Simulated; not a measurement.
## In2Se3 (layers cut from the bulk crystal): band edges against the vacuum level

Aim: where the band edges of In2Se3 (layers cut from the bulk crystal) lie below the vacuum, level by level.

Main program and level: unnamed code; density functionals and G0W0, plane waves, PAW, Coulomb interaction cut off across the vacuum.

**1. The starting structure**

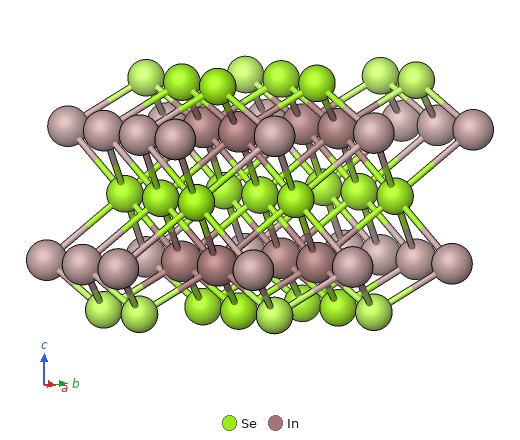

The cell as given, from the side, with the c axis up (selenium green, indium brown). 2×2×1 cells are drawn. Some periodic images of atoms are drawn too.

The cell holds 5 atoms: 3 Se and 2 In. Its edges and angles: a = 3.964 Å, b = 3.965 Å, c = 36.100 Å, α = 90.0°, β = 90.0°, γ = 120.0°. It derives from In2Se3. Vacuum lies along c.

Structure file:

```cif
data_structure
_symmetry_space_group_name_H-M 'P 1'
_symmetry_Int_Tables_number 1
_cell_length_a 3.9643
_cell_length_b 3.9645
_cell_length_c 36.1000
_cell_angle_alpha 90.000
_cell_angle_beta 90.000
_cell_angle_gamma 120.001
_cell_volume 491.36
loop_
_atom_site_label
_atom_site_type_symbol
_atom_site_fract_x
_atom_site_fract_y
_atom_site_fract_z
_atom_site_occupancy
Se1 Se 0.33592 0.66927 0.41089 1
In2 In 0.66924 0.33592 0.44842 1
Se3 Se 0.00267 0.00266 0.50000 1
In4 In 0.33610 0.66940 0.55158 1
Se5 Se 0.66942 0.33606 0.58911 1
```

The structure was relaxed with PBE-D3(BJ). In the band run's own cell and settings the largest force is 0.10 eV/Å. The runs that relaxed it are not among those shown. The default PAW set here is soft_2. Its files were made with PBE. The Coulomb interaction is cut off across the vacuum.

**2. PBE, 6×6×1 mesh**

The cheap functional maps the bands first; the places of the edges decide which points the dearer methods must see.

This step: DFT, PBE, plane waves, PAW.

The input, input.yaml:

```yaml
crystal:
  lattice:
    - [3.964323945, 0.0008273117, 0.0]
    - [-1.9830464137, 3.4329536581, 0.0]
    - [0.0, 0.0, 36.1]
  atoms:
    - { symbol: Se, position: [0.3359206535, 0.6692659313, 0.4108861016] }
    - { symbol: In, position: [0.669242487, 0.335924984, 0.4484169093] }
    - { symbol: Se, position: [0.002670878, 0.002662688, 0.5] }
    - { symbol: In, position: [0.336099269, 0.669400392, 0.5515830907] }
    - { symbol: Se, position: [0.6694211025, 0.3360594447, 0.5891138984] }
  periodic: [true, true, false]
kpoints:
  mp_grid: { grid: [6, 6, 1] }
  band_path:
    path:
      - [0, 0, 0]
      - [0.5, 0, 0]
      - [0.3333333333333, 0.3333333333333, 0]
      - [0, 0, 0]
    npoints: 10
hamiltonian:
  xc: pbe
scf:
  occupations: { method: fermi_dirac, width: 0.02 }
  n_extra_bands: 5
output:
  eigenvalues: true
  forces: true
  stress: true
  write_density: true
  write_potential: true
  elf: true
  volumetric_format: npy
```

Started as:

```bash
$ dft run input.yaml --threads 3 --pin off --max-ram 92160MiB --backend cuda --events-out ev --progress --plain --runs-dir out --devices 1 --max-vram 13GiB  # rebuilt from the run's record
```

Numbers of over 12 decimals in the logs are rounded to 6 here.

Output:

```text
scf.n_extra_bands = 5 over 37 filled bands (N_el = 74.0): the run solves 42 bands
GPUs: using 1 of 1 available (devices: 1).
Engine: dft, x86_64-unknown-linux-gnu
Pseudopotentials: kind: paw
Pseudopotential: Se, paw, valence charge 16, recommended cutoff 420 eV (normal), Se.paw
Pseudopotential: In, paw, valence charge 13, recommended cutoff 420 eV (normal), In.paw
Functional definition: PBE
  parameter kappa = 0.804
  parameter beta = 0.066725
  exchange = pbe_x(kappa = kappa, mu = beta*pi^2/3)
  correlation = pbe_c(beta = beta)
device memory: the entry about to start is reckoned to put 6.2 GiB on a device that reports 31.6 GiB free (of which the cap on the GPU budget leaves the run 13.0 GiB)
GPU FFT provider: cuFFT
GPU libraries: cuBLAS 13.8.2, cuFFT 12.4.0, cuSOLVER 12.3.4
Crystal: 5 atoms, lattice volume = 491.356 Å³
Basis set: ecut = 420 eV, 9721 PW (Γ), exchange–correlation on 54×54×486 points (8 copies of the dense FFT grid, shifted against one another)
Bands: 42, of which v1, the nominal top of the filled ones, is band 37 counted from 1 (36 counted from 0)
Symmetry: 2 space group operations
Space group: P-1 (ITA 2), of the structure as read, at distance tolerance 7.9e-5 Å
k-points: 20 of 36
Non-local potential: Se, projectors of the file, l = 0: 2, l = 1: 2, l = 2: 3, l = 3: 1
Non-local potential: In, projectors of the file, l = 0: 2, l = 1: 2, l = 2: 2, l = 3: 2
PAW form: soft (Blöchl's): semilocal exchange-correlation on the pseudo side does not see the compensation charge
PAW one-centre angular grid: Se, 590 points (default); XC on 64 Gauss nodes
PAW one-centre angular grid: In, 590 points (default); XC on 64 Gauss nodes
Initial density: superposition of atomic densities (neutral atoms: chi_scale 0, normalization atom), corrected by the library's trained network
Initial wavefunctions: pseudopotential atomic-orbital guess
GPU buffer pool allocated for 177147 grid points (all kernels)
GPU transforms: local potential and band sums: pruned to the plane-wave sphere, on 27×27×243
Functional: x = pbe(κ = 0.804, μ = 0.219515), c = pbe(β = 0.066725)
SCF iter   1: F=—  HF=-27605.297820 eV  |F-HF|=—  |Δ(HF+E_count)|=         —  Δρ=6.59e-4  dr2=2.88e-3  ethr=1.77e-3  ⟨swp⟩=15.7  Hψ=4760  notcnv=0
preconditioner: auto → Resta (q_TF=auto, 1.990 Å⁻¹)  ε∞=1.7  [insulator: Δε(μ)=0.466 eV  Ē_g=12.917 eV  σ=0.020 eV  W_gap=1.00  n_scr=76 (ndim 8)  ℏωp=11.1 eV  f_vac=0.727  D(μ)=0.00/eV (n_scr^D=0)  ε∞_Penn≈1.7  vacuum switching on, ρ_ref=1.2e-2 e/Å³]
SCF iter   2: F=—  HF=-27605.295996 eV  |F-HF|=—  |Δ(HF+E_count)|=   1.82e-3  Δρ=3.38e-4  dr2=6.52e-4  ethr=3.89e-6  ⟨swp⟩=4.0  Hψ=2501  notcnv=0  defer=17
SCF iter   3: F=—  HF=-27605.296499 eV  |F-HF|=—  |Δ(HF+E_count)|=   5.02e-4  Δρ=1.57e-4  dr2=7.79e-4  ethr=8.81e-7  ⟨swp⟩=3.6  Hψ=1911  notcnv=0  defer=17
SCF iter   4: F=—  HF=-27605.296483 eV  |F-HF|=—  |Δ(HF+E_count)|=   1.56e-5  Δρ=6.77e-5  dr2=3.22e-5  ethr=8.81e-7  ⟨swp⟩=2.1  Hψ=1038  notcnv=0  defer=17
SCF iter   5: F=—  HF=-27605.296766 eV  |F-HF|=—  |Δ(HF+E_count)|=   2.83e-4  Δρ=2.77e-5  dr2=3.48e-6  ethr=4.35e-8  ⟨swp⟩=2.9  Hψ=1698  notcnv=0  defer=17
SCF iter   6: F=—  HF=-27605.296771 eV  |F-HF|=—  |Δ(HF+E_count)|=   5.22e-6  Δρ=8.18e-6  dr2=4.14e-7  ethr=4.71e-9  ⟨swp⟩=3.1  Hψ=1422  notcnv=0  defer=17
SCF iter   7: F=-27605.296772 eV  HF=-27605.296772 eV  |F-HF|=6.76e-8  |Δ(HF+E_count)|=   4.95e-7  Δρ=2.01e-6  dr2=4.86e-8  ethr=1.35e-10  ⟨swp⟩=21.9  Hψ=8092  notcnv=0
SCF 1 converged in 7 iterations: F = -27605.296772 eV  dr2 = 4.86e-8
  Residual-converged pass: ⟨swp⟩=1.2  Hψ=925  notcnv=0  max |occ|·‖R‖ = 7.0e-9 eV (tolerance 1.0e-8 eV)  dr2=4.86e-8  dr2_onsite=6.05e-9  max |Δocc| = 1.9e-14
[...]
device memory: the entry about to start is reckoned to put 4.1 GiB on a device that reports 31.7 GiB free (of which the cap on the GPU budget leaves the run 13.0 GiB)
NSCF: frozen V_eff on 31 k-points
WARN: The input density's exchange-correlation potential varies sharply where the density is thin. Do not read a vacuum level from v_tot or v_xc, or from such a field of the output density. On a cell that repeats whose density bears no net charge and no dipole along the vacuum's axis use v_es (v_loc + v_h of the components); under efield.dipole_correction with no amplitude use v_es + v_field, which holds any external [...]
SCF converged after 7 iterations
Free energy (F): -27605.296772 eV
Harris-Foulkes:  -27605.296772 eV  (|F-HF|=6.76e-8)
Internal energy: -27605.296771 eV  (E = F + TS)
E sigma→0 (E₀):  -27605.296771 eV
Entropy (-TS):   -0.000001 eV (-0.000 meV/atom)
Fermi energy:    -5.915875 eV
--- Per-component energies (eV) ---
  E_band       = -2237.993359
  E_kinetic    = 842.083533
  E_local      = -236209.824212  (includes V_loc(G=0)·N_el)
  E_nonlocal   = -1050.808282
  E_hartree    = 117313.715361
  E_xc         = -741.772796
  E_vxc        = -491.448277  (∫ρ·V_xc dr)
  E_paw        = -14047.454100  (= ΣΔE_a)
  E_vpaw       = 44.614795  (= ΣTr[D̂ρ^β])
  E_aug_tail   = -0.001743  (compensation charges beyond the density's cutoff)
  E_ewald      = 106288.765468
  E_smearing   = -0.000001  (= −TS)
  E_closure    = 0.000000  (closes the sum)
  Σ components = -27605.296772   (vs F -27605.296772, Δ=0.00e0)
--- Forces (eV/Å), atoms counted from 1 ---
  atom   1  Se     0.00008014     0.00009752    -0.10146165
  atom   2  In     0.00012395     0.00011741    -0.06623010
  atom   3  Se     0.00000000     0.00000000     0.00000000
  atom   4  In    -0.00012395    -0.00011741     0.06623010
  atom   5  Se    -0.00008014    -0.00009752     0.10146165
  max |Σ_I F_I| component: 1.39e-17 eV/Å
--- 2D stress c σ (N/m, compression-positive) ---
        1.716028       0.001173       0.000000
        0.001173       1.713773       0.000000
        0.000000       0.000000       0.000000
  P = ½ c Tr σ = 1.7149 N/m
--- Band table (eV; the first three rows and the last of 20) ---
  k-point 0: bands = [... 33 lower, -6.2916, -6.2912, -6.1995, -6.1990, -4.6429, -3.3210, -2.8537, -0.9569, ... 1 higher]
  k-point 1: bands = [... 33 lower, -7.0991, -6.6509, -6.5839, -6.1571, -3.6659, -3.3726, -1.8353, -0.9402, ... 1 higher]
  k-point 2: bands = [... 33 lower, -7.5168, -7.1036, -6.5182, -6.2920, -5.0494, -3.1066, -2.0785, -0.4149, ... 1 higher]
  k-point 19: bands = [... 33 lower, -7.9546, -7.3301, -6.4664, -6.3778, -5.6892, -3.3602, -2.2096, -0.6078, ... 1 higher]
```

The job ended after 14 s (1 × NVIDIA H100 80GB HBM3 (shared by 6 runs) with 3 threads of AMD EPYC 7R13 (Zen 3), shared host; peak memory 1.2 GiB).

Numbers from this step:

```yaml
filled_bands: 37
gap: 0.4634 eV
valence_top_at: k = (0.150, 0.000, 0.000)
conduction_bottom_at: M
least_direct_gap: 0.6886 eV
cell_height: 36.1 Å
thickness_between_outer_atoms: 6.434 Å
ionisation_potential_top_face: 6.153 eV
electron_affinity_top_face: 5.689 eV
```

The gap is indirect, with the least direct gap 0.23 eV higher.

Planar mean of the electrostatic potential energy against height above the sheet's middle:

| height above the sheet's middle (Å) | planar mean of the electrostatic potential energy (eV) |
| --- | --- |
| -7 | -6.0e-4 |
| -6 | -0.0107 |
| -5 | -0.201 |
| -4 | -4.00 |
| -3 | -8.69 |
| -2 | -12.8 |
| -1 | -7.05 |
| 0 | -7.66 |
| 1 | -7.05 |
| 2 | -12.8 |
| 3 | -8.69 |
| 4 | -4.00 |
| 5 | -0.201 |
| 6 | -0.0107 |
| 7 | -6.0e-4 |

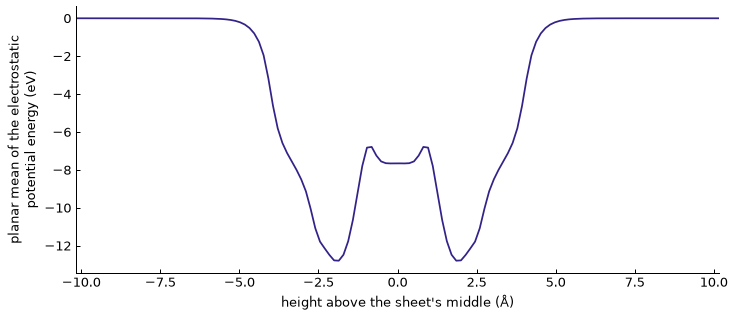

Planar mean of the electrostatic potential energy, plotted against height above the sheet's middle.

**3. r2SCAN, 6×6×1 mesh**

The meta-GGA depends on the orbitals through the kinetic-energy density, which usually opens the gap somewhat.

This step: DFT, r2SCAN, plane waves, PAW.

input.yaml: that of step 2 with these lines changed.

```diff
@@ -16,11 +16,11 @@
     path:
-      - [0, 0, 0]
-      - [0.5, 0, 0]
-      - [0.3333333333333, 0.3333333333333, 0]
-      - [0, 0, 0]
-    npoints: 10
+      - [0.0, 0.0, 0.0]
+      - [0.5, 0.0, 0.0]
+      - [0.3333333333, 0.3333333333, 0.0]
+      - [0.15, 0.0, 0.0]
+    npoints: 1
 hamiltonian:
-  xc: pbe
+  xc: r2scan
 scf:
-  occupations: { method: fermi_dirac, width: 0.02 }
+  occupations: { method: fixed }
   n_extra_bands: 5
```

Output:

```text
[...]
GPUs: using 1 of 1 available (devices: 1).
[...]
GPU FFT provider: cuFFT
GPU libraries: cuBLAS 13.8.2, cuFFT 12.4.0, cuSOLVER 12.3.4
Crystal: 5 atoms, lattice volume = 491.356 Å³
Basis set: ecut = 500 eV, 12485 PW (Γ), exchange–correlation on 120×120×1080 points (64 copies of the dense FFT grid, shifted against one another)
Bands: 42, of which v1, the nominal top of the filled ones, is band 37 counted from 1 (36 counted from 0)
Symmetry: 2 space group operations
[...]
k-points: 20 of 36
[...]
GPU buffer pool allocated for 243000 grid points (all kernels)
[...]
SCF iter   1: F=—  HF=-27661.212456 eV  |F-HF|=—  |Δ(HF+E_count)|=         —  Δρ=3.60e-3  dr2=8.28e-2  dr2_τ=1.61e-2  ethr=1.77e-3  ⟨swp⟩=6.8  Hψ=3229  notcnv=0  defer=60
[...]
atom   2  In     0.00010408     0.00009535    -0.19616399
  atom   3  Se     0.00000000     0.00000000     0.00000000
  atom   4  In    -0.00010408    -0.00009535     0.19616399
  atom   5  Se    -0.00007086    -0.00008962    -0.18178114
  max |Σ_I F_I| component: 1.36e-20 eV/Å
--- 2D stress c σ (N/m, compression-positive) ---
       -0.160878       0.001129       0.000000
        0.001129      -0.163018       0.000000
        0.000000       0.000000       0.000000
  P = ½ c Tr σ = -0.1619 N/m
--- Band table (eV; the first three rows and the last of 20) ---
  k-point 0: bands = [... 33 lower, -6.6426, -6.6423, -6.5633, -6.5627, -4.5672, -3.1505, -2.6535, -0.8607, ... 1 higher]
  k-point 1: bands = [... 33 lower, -7.4767, -7.0225, -6.9391, -6.5378, -3.6379, -3.3208, -1.6222 (-1.6222°), -0.7282, ... 1 higher]
  k-point 2: bands = [... 33 lower, -7.8867, -7.4683, -6.8962, -6.6804, -5.1035, -3.0553, -1.8782, -0.2549, ... 1 higher]
  k-point 19: bands = [... 33 lower, -8.2850, -7.6999, -6.8448, -6.7695, -5.7765, -3.3119, -2.0328, -0.4969, ... 1 higher]
  ° read free of the cell's end (the report's vacuum.weakly_bound_levels)
[key lines of the parts left out:]
SCF converged after 7 iterations
Free energy (F): -27661.229112 eV
Fermi energy:    -6.537814 eV
```

It took 16 s on 1 × NVIDIA H100 80GB HBM3 (shared by 6 runs) with 3 threads; peak memory 1.8 GiB.

Numbers from this step:

```yaml
gap: 0.7557 eV
valence_top_at: k = (0.150, 0.000, 0.000)
conduction_bottom_at: M
least_direct_gap: 0.9929 eV
cell_height: 36.1 Å
thickness_between_outer_atoms: 6.434 Å
ionisation_potential_top_face: 6.533 eV
electron_affinity_top_face: 5.777 eV
```

The gap stands +0.29 eV against PBE.

**4. HSE06, 6×6×1 mesh**

HSE06 mixes in a quarter of exact exchange at short range. Exchange couples all pairs of k points, which makes a full band path dear, so levels are read on the mesh and at chosen points.

This step: DFT, HSE06, plane waves, PAW.

input.yaml: that of step 3 with these lines changed.

```diff
@@ -22,3 +22,3 @@
 hamiltonian:
-  xc: r2scan
+  xc: hse06
 scf:
@@ -26,9 +26,4 @@
   n_extra_bands: 5
+  convergence: { dr2_threshold: 1.0e-10 }
 output:
   eigenvalues: true
-  forces: true
-  stress: true
-  write_density: true
-  write_potential: true
-  elf: true
-  volumetric_format: npy
```

Output:

```text
[...]
GPUs: using 1 of 1 available (devices: 1).
[...]
davidson cushion auto → on  (no smearing: the cushion is to keep the highest requested band from converging to the state above it; pin scf.eigensolver.cushion to override)
[...]
GPU FFT provider: cuFFT
GPU libraries: cuBLAS 13.8.2, cuFFT 12.4.0, cuSOLVER 12.3.4
Crystal: 5 atoms, lattice volume = 491.356 Å³
Basis set: ecut = 420 eV, 9721 PW (Γ)
[...]
k-point 0: bands = [... 33 lower, -6.9119, -6.9115, -6.8178, -6.8172, -4.4936, -3.0111, -2.6482, -0.6612, ... 1 higher]
  k-point 1: bands = [... 33 lower, -7.7827, -7.3054, -7.2303, -6.7701, -3.4661, -3.1190, -1.5433, -0.6372, ... 1 higher]
  k-point 2: bands = [... 33 lower, -8.2561, -7.7997, -7.1744, -6.9207, -4.9920, -2.7991, -1.8291, -0.2160, ... 1 higher]
  k-point 19: bands = [... 33 lower, -8.6884, -8.0487, -7.1244, -7.0175, -5.7074, -3.0769, -1.9748, -0.4536, ... 1 higher]
  the weakly bound empty levels are not read free of the cell's end (exact_exchange)
[key lines of the parts left out:]
Free energy (F): -27617.839262 eV
Fermi energy:    -6.770150 eV
```

Wall time 88 s (1 × NVIDIA H100 80GB HBM3 (shared by 6 runs) with 3 threads); peak memory 2.6 GiB; 2.1 min of CPU time.

Numbers from this step:

| Item | Value |
| --- | --- |
| gap | 1.058 eV |
| valence top at | k = (0.150, 0.000, 0.000) |
| conduction bottom at | M |
| least direct gap | 1.310 eV |
| ionisation potential (top face) | 6.766 eV |
| electron affinity (top face) | 5.708 eV |

The gap stands +0.59 eV against PBE.

**5. G0W0@PBE, 168 bands, 6×6×1 mesh**

G0W0 replaces the xc potential by the self-energy, built once from these orbitals. Only a window of levels is corrected, while the sums run over the empty bands that the input names.

This step: G0W0 on PBE, plane waves, PAW.

input.yaml: that of step 4 with these lines changed.

```diff
@@ -14,16 +14,11 @@
   mp_grid: { grid: [6, 6, 1] }
-  band_path:
-    path:
-      - [0.0, 0.0, 0.0]
-      - [0.5, 0.0, 0.0]
-      - [0.3333333333, 0.3333333333, 0.0]
-      - [0.15, 0.0, 0.0]
-    npoints: 1
 hamiltonian:
-  xc: hse06
+  xc: pbe
 scf:
   occupations: { method: fixed }
-  n_extra_bands: 5
-  convergence: { dr2_threshold: 1.0e-10 }
-output:
-  eigenvalues: true
+gw:
+  n_empty_bands: 131
+  ecut_chi: 24.0
+  qp_bands: [v2, c2]
+  qp_kpoints: band_edges
+  screening: { model: contour_deformation }
```

Output:

```text
GPUs: using 1 of 1 available (devices: 1).
[...]
GPU FFT provider: cuFFT
GPU libraries: cuBLAS 13.8.2, cuFFT 12.4.0, cuSOLVER 12.3.4
Crystal: 5 atoms, lattice volume = 491.356 Å³
Basis set: ecut = 420 eV, 9721 PW (Γ)
Bands: 45, of which v1, the nominal top of the filled ones, is band 37 counted from 1 (36 counted from 0)
Symmetry: 2 space group operations
[...]
k-points: 20 of 36
[...]
18    39     -3.1855   -10.6500    -2.9503   -14.7530  0.7028    -2.1721    -2.0329  root ?
    19    36     -6.4663   -17.3699     2.4094   -14.9348  0.6846    -6.4920    -6.4919  root
    19    37     -6.3777   -17.7532     2.2809   -15.4983  0.6940    -6.3517    -6.3516  root
    19    38     -5.6890   -10.5577    -2.0440   -13.2553  0.7194    -4.9873    -5.0354  root ?
    19    39     -3.3601    -9.7522    -3.0231   -13.8884  0.7088    -2.4032    -2.2471  root ?
[key lines of the parts left out:]
SCF converged after 7 iterations
Free energy (F): -27605.296868 eV
Fermi energy:    -6.157010 eV
```

Wall time 42 s (1 × NVIDIA H100 80GB HBM3 (shared by 6 runs) with 3 threads); peak memory 1.8 GiB.

This step gave:

```yaml
bands_summed: 168
plane_waves_in_the_screening_matrix: 143
g0w0_gap_on_the_mesh: 1.055 eV
k_of_the_valence_top: 0, 0.1667, 0
k_of_the_conduction_bottom: -0.5, 0, 0
starting_gap_on_the_mesh: 0.4676 eV
least_direct_g0w0_gap_on_the_computed_points: 1.316 eV
```

The gap on the mesh goes from 0.47 eV to 1.06 eV, a correction of +0.59 eV. The program marks an edge row as in doubt. Between the two edge states, bare exchange in place of the xc potential would open the gap by 4.86 eV, and correlation takes back 4.27 eV.

(Continued in part 2 of 2.)

[Paths, hosts, dates, memory and timing lines, banners, echoed tables and standing remarks are left out of the program output.]

[Logs are printed without paths, hosts, clocks, repeated set-up lines and the standing remarks that a program may print on its own settings, such as how far it seeks lower states.]

[Runs of the session that timed out or met a known fault of the program may be left out.]

[Cells called generated may have been cut or substituted from an entry of the Crystallography Open Database or the Materials Project.]

[Hosts, paths, dates, database ids (printed as entryN), source tags and the programs' standing remarks are cut or masked in the printed files.]
